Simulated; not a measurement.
# Counting the atoms in a cell of Ag₃Au

Ag₃Au, cubic, space group Pm3̄m (No. 221), with a = 4.106 Å. Cell and atoms were relaxed with r²SCAN.

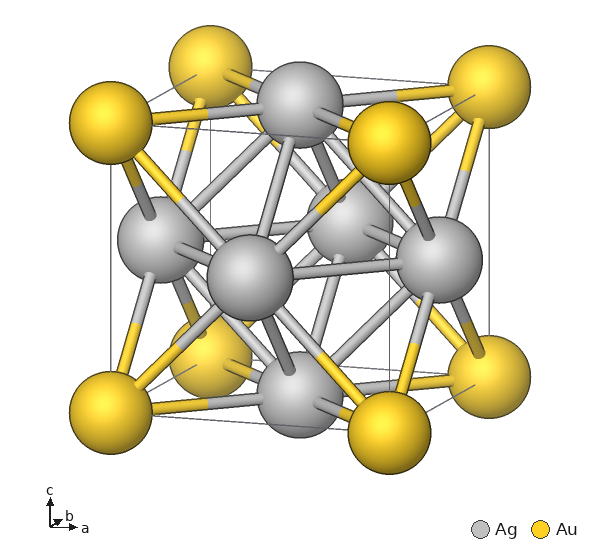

The picture shows more atoms than one cell owns: a corner is shared by eight cells, an edge by four and a face by two. That gives:

| element | place | drawn | share of each | atoms |
| --- | --- | --- | --- | --- |
| Ag | on a face | 6 | 1/2 | 3 |
| Au | at a corner | 8 | 1/8 | 1 |

So the cell holds 3 Ag and 1 Au, which is one formula unit of Ag₃Au.

Its volume is 69.23 Å³ and the atoms in it weigh 520.57 u, so the density is 520.57 × 1.6605 / 69.23 = 12.49 g/cm³.

The run says nothing on whether this crystal structure is the stable one.

The run (cell relaxation, r2SCAN, Ag3Au, 4 atoms, k-mesh 9×9×9, cutoff 500 eV) took 82 s on 1 thread of Arm Neoverse N1, shared host.
